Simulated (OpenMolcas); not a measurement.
Run report: SnH2OF (charge −1), property calculation (part 1 of 2)

- system: SnH2OF, charge −1
- method: HCTH407/ANO-RCC-MB, RKS, DKH2, PCM solvent chlorobenzene (OpenMolcas 26.06)

The geometry is that of the parent species in another charge or spin state. The geometry comes from this level: PBE0-D4/def2-TZVP.

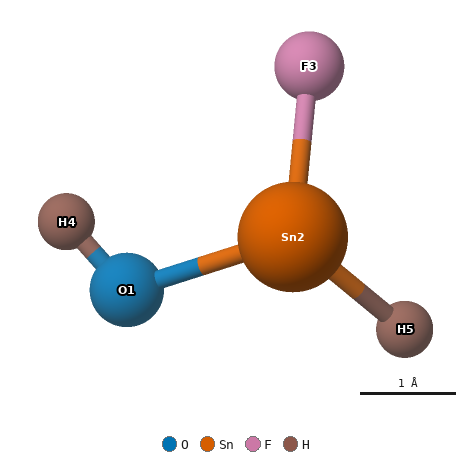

Figure 1. The structure as given in the input (ball-and-stick view, seen on its broad side; atoms are numbered from 1 in the order of the input). Sticks mark near contacts.

## Input
```
* FH2OSn Kohn-Sham DFT

&GATEWAY
  XBAS
  O.ANO-RCC-MB
  Sn.ANO-RCC-MB
  F.ANO-RCC-MB
  H.ANO-RCC-MB
  End of Basis
  ZMAT
  O1
  Sn2 1 1.961557
  F3 2 1.93412 1 102.48202
  H4 1 0.961852 2 113.40607 3 -34.38693
  H5 2 1.742247 3 106.50509 4 122.40792
  End of ZMAT
  RF-Input
  PCM-Model
  Solvent=chlorobenzene
  End of RF-Input

&SEWARD
  Low
  Relativistic
  R02E00

&SCF
  Charge
  -1
  KSDFT
  GGA_XC_HCTH_407
  PrOrbitals
  1 1

&LOCALISATION
  Pipek-Mezey
```

Machine: 1 thread of Arm Neoverse V1, 24 GiB of memory available, shared host.

Run as:
```bash
export MOLCAS_MEM=1860
pymolcas mol.input > mol.log
```

## Output
```
--- Start Module: gateway ---

                                              &GATEWAY

                       available to each process: 1.9 GB of memory, 1 thread

++    Symmetry information:
      ---------------------

                    Character Table for C1

                             E
                    a        1  x, y, xy, Rz, z, xz, Ry, yz, Rx, I
--

++    Basis set information:
      ----------------------

      Basis set label: O.ANO-RCC...2S1P.

      Electronic valence basis set:
      ------------------
      Associated Effective Charge   8.000000 au
      Associated Actual Charge      8.000000 au
      Nuclear Model: Point charge

      Shell  nPrim  nBasis  Cartesian Spherical Contaminant
         s      14       2        X
         p       9       1        X

      Basis set label: SN.ANO-RCC...5S4P2D.

      Electronic valence basis set:
      ------------------
      Associated Effective Charge  50.000000 au
      Associated Actual Charge     50.000000 au
      Nuclear Model: Point charge

      Shell  nPrim  nBasis  Cartesian Spherical Contaminant
         s      22       5        X
         p      19       4        X
         d      13       2                 X

      Basis set label: F.ANO-RCC...2S1P.

      Electronic valence basis set:
      ------------------
      Associated Effective Charge   9.000000 au
      Associated Actual Charge      9.000000 au
      Nuclear Model: Point charge

      Shell  nPrim  nBasis  Cartesian Spherical Contaminant
         s      14       2        X
         p       9       1        X

      Basis set label: H.ANO-RCC...1S.

      Electronic valence basis set:
      ------------------
      Associated Effective Charge   1.000000 au
      Associated Actual Charge      1.000000 au
      Nuclear Model: Point charge

      Shell  nPrim  nBasis  Cartesian Spherical Contaminant
         s       8       1        X
--

++    Molecular structure info:
      -------------------------

                    ************************************************
                    **** Cartesian Coordinates / bohr, angstrom ****
                    ************************************************

     Center  Label                x              y              z                     x              y              z
        1      O1               0.000000       0.000000       0.000000              0.000000       0.000000       0.000000
        2      SN2              0.000000       0.000000       3.706806              0.000000       0.000000       1.961557
        3      F3               3.568568       0.000000       4.496763              1.888405       0.000000       2.379585
        4      H4               1.376560       0.942089      -0.722047              0.728444       0.498532      -0.382091
        5      H5              -1.156497      -2.949273       4.603466             -0.611992      -1.560688       2.436049

                    ***************************************
                    *    InterNuclear Distances / bohr    *
                    ***************************************

               1 O1            2 SN2           3 F3            4 H4            5 H5
    1 O1       0.000000
    2 SN2      3.706806        0.000000
    3 F3       5.740693        3.654957        0.000000
    4 H4       1.817637        4.732567        5.738328        0.000000
    5 H5       5.588166        3.292370        5.570982        7.065421        0.000000

                    *******************************************
                    *    InterNuclear Distances / angstrom    *
                    *******************************************

               1 O1            2 SN2           3 F3            4 H4            5 H5
    1 O1       0.000000
    2 SN2      1.961557        0.000000
    3 F3       3.037844        1.934120        0.000000
    4 H4       0.961852        2.504367        3.036593        0.000000
    5 H5       2.957130        1.742247        2.948037        3.738860        0.000000
--

            Nuclear Potential Energy            278.48221336 au

--- Stop Module: gateway /rc=_RC_ALL_IS_WELL_ ---

--- Start Module: seward ---

                                              &SEWARD

                       available to each process: 1.9 GB of memory, 1 thread

               SEWARD will generate:
                  Multipole Moment integrals up to order  2
                  Kinetic Energy integrals
                  Nuclear Attraction integrals (point charge)
                  One-Electron Hamiltonian integrals
                  Velocity integrals
                  Relativistic Douglas-Kroll-Hess integrals:
                    - Parametrization         : EXP
                    - DKH order of Hamiltonian: 2
                    - DKH order of Properties : 0
                         - multipole moment operators
                         - electric potential operators
                         - contact operators
                  Reaction Field integrals (PCM)
                  Orbital angular momentum around (  0.4335  -0.0129   3.4019 )
                  Velocity quadrupole around (  0.4335  -0.0129   3.4019 )
                  Atomic mean-field integrals
                  Cholesky decomposed two-electron repulsion integrals
                   - CD Threshold:   1.00E-04

                   Integrals are discarded if absolute value <: 1.00E-40
                   Integral cutoff threshold is set to       <: 1.00E-40

            Nuclear Potential Energy            278.48221336 au

      Basis set specifications :
      Symmetry species         a
      Basis functions           39

--- Stop Module: seward /rc=_RC_ALL_IS_WELL_ ---
--- Module seward spent 4 seconds ---

--- Start Module: scf ---

                                                &SCF

                       available to each process: 1.9 GB of memory, 1 thread

++    Input section:
      --------------

      Header of the integral files:

      Cartesian coordinates in angstrom:
      -----------------------------------------------------
      No.  Label        X            Y            Z
      -----------------------------------------------------
       1   O1         0.00000000   0.00000000   0.00000000
       2   SN2        0.00000000   0.00000000   1.96155700
       3   F3         1.88840491   0.00000000   2.37958461
       4   H4         0.72844444   0.49853228  -0.38209101
       5   H5        -0.61199197  -1.56068813   2.43604936
      -----------------------------------------------------
      Nuclear repulsion energy =  278.48221336
--

++    Orbital specifications:
      -----------------------

      Symmetry species               1
                                     a
      Frozen orbitals                0
      Aufbau                        35
      Start temperature = 0.500
      End temperature   = 0.010
      Temperature Factor= 0.460
      Deleted orbitals               0
      Total number of orbitals      39
      Number of basis functions     39
--

      Molecular charge                          -1.000

      Polarizable Continuum Model (PCM) activated
      Solvent: chlorobenzene
      Version: Dielectric
      Average area for surface element on the cavity boundary: 0.4000 angstrom^2
      Minimum radius for added spheres: 0.2000 angstrom
      Calculation type: equilibrium

      Numerical integration parameters
      --------------------------------
      Radial quadrature type:                         MHL
      Size of radial grid:                            75
      Lebedev angular grid:                           29
      Angular grid pruned with the crowding factor:  3.00E+00
                                 and fading factor:  6.00E+00
      Screening threshold for integral computation:   1.00E-11
      Radial quadrature accuracy:                     1.00E-25
      Maximum batch size:                             128
      AO values are stored on disk
      The same grid will be used for all iterations.

      DFT functional specifications
      -----------------------------
      Using Libxc version: 6.2.2
      Please cite the following reference:
      S. Lehtola, C. Steigemann, M. J.T. Oliveira, and M. A.L. Marques.,  SoftwareX 7, 1–5 (2018) doi:10.1016/j.softx.2017.11.002

      * HCTH/407

++    Optimization specifications:
      ----------------------------

      SCF Algorithm: LK-Cholesky
      LK screening threshold:                     4.50E-02
      Local-Exchange (LK) algorithm.
       - the density matrix is decomposed
      D(i)-D(i-1) density differences are used
      Number of density matrices in core                 5
      Maximum number of NDDO SCF iterations            400
      Maximum number of HF SCF iterations              400
      Threshold for SCF energy change             1.00E-09
      Threshold for density matrix                1.00E-04
      Threshold for Fock matrix                   1.50E-04
      Threshold for linear dependence             1.00E-09
      Threshold at which DIIS is turned on        1.50E-01
      Maximum depth in the DIIS procedure                5
      Maximum depth in the BFGS Hessian update          30
      Threshold at which QNR/C2DIIS is turned on  7.50E-02
      Threshold for Norm(delta) (QNR/C2DIIS)      1.00E-03
      All orbitals punched on: SCFORB
--

      Input vectors read from INPORB
      Orbital file label: *Guess orbitals

++ Convergence information
                                   [...]      iterations: Energy and convergence statistics

Iter     Tot. [...]      One-elec.       Two-elec.     Energy      Max Dij or  Max Fij      DNorm      TNorm      AccCon     Time
         Energy          Energy          Energy        Change      Delta Norm                                                in Sec.

 The total and one-electron energies are shifted by a value of      6000. a.u.

   1  -352.314575692 -2741.082512650  2469.674482055   0.00E+00    1.06E-01*   2.07E-01*    1.29E+01   5.53E+02   None         1.
   2  -353.591640755 -2773.105065249  2500.419969592  -1.28E+00*   3.93E-01*   2.26E-01*    3.90E+00   5.56E+02   EDIIS        0.
   3  -352.257624412 -2765.456381040  2494.105301726   1.33E+00*   8.77E-02*   2.24E-01*    4.21E+00   5.56E+02   EDIIS        0.
   4  -354.755062322 -2771.671638075  2497.823120852  -2.50E+00*   5.59E-01*   1.35E-01*    3.84E+00   5.56E+02   EDIIS        0.
   5  -354.506444154 -2768.613285621  2495.013386565   2.49E-01*   7.95E-02*   5.37E-02*    3.63E+00   5.56E+02   EDIIS        0.
   6  -354.968815260 -2770.704623793  2496.642353630  -4.62E-01*   9.85E-02*   2.29E-02*    1.39E+00   5.56E+02   EDIIS        0.
   7  -354.967673294 -2771.294381960  2497.233253764   1.14E-03*   1.78E-02*   1.56E-02*    5.13E-01   5.56E+02   EDIIS        0.

       Fermi aufbau procedure completed!
      nOcc=   35

   8  -354.971774091 -2770.975888496  2496.910659503  -4.10E-03*   1.16E-02*   1.56E-03*    8.39E-02   5.56E+02   c2DIIS       0.
   9  -354.971781200 -2771.014085491  2496.948849388  -7.11E-06*   7.78E-03*   1.22E-03*    4.71E-02   5.56E+02   QNRc2DIIS    0.
  10  -354.971768197 -2770.956186938  2496.890963839   1.30E-05*   4.58E-03*   1.27E-03*    4.56E-02   5.56E+02   QNRc2DIIS    0.
  11  -354.971795431 -2770.979667460  2496.914417127  -2.72E-05*   1.22E-03*   3.39E-04*    2.63E-02   5.56E+02   QNRc2DIIS    0.
  12  -354.971797404 -2770.987164215  2496.921911909  -1.97E-06*   1.34E-04    3.64E-05     7.02E-03   5.56E+02   QNRc2DIIS    0.
  13  -354.971797429 -2770.986522646  2496.921270316  -2.45E-08*   5.35E-06    1.11E-06     7.02E-04   5.56E+02   QNRc2DIIS    0.
  14  -354.971797429 -2770.986462742  2496.921210411  -3.91E-11    7.19E-07    1.23E-07     3.23E-05   5.56E+02   QNRc2DIIS    0.

       Convergence after  14 Iterations
--

 *****************************************************************************************************************************
 *                                             SCF/KS-DFT Program, Final results                                             *
 *                                                       Final Results                                                       *
 *****************************************************************************************************************************

::    Total KS-DFT energy                           -6354.9717974290
      One-electron energy                           -8770.9864627417
      Two-electron energy                            2496.9212104108
      Nuclear repulsion energy                        -80.9065450980
      Kinetic energy (interpolated)                  7302.8043566151
      Virial theorem                                    0.8702097834
      Total spin, S(S+1)                                0.0000000000
      Total spin, S                                     0.0000000000
      Max non-diagonal density matrix element           0.0000006806
      Max non-diagonal Fock matrix element              0.0000000467

      All orbitals with orbital energies smaller than  E(LUMO)+0.5 are printed
```

Run time: the OpenMolcas run behind this (5 atoms in its input) took 13 s (wall time) on one thread of Arm Neoverse V1. The machine was shared, so the time is rough.
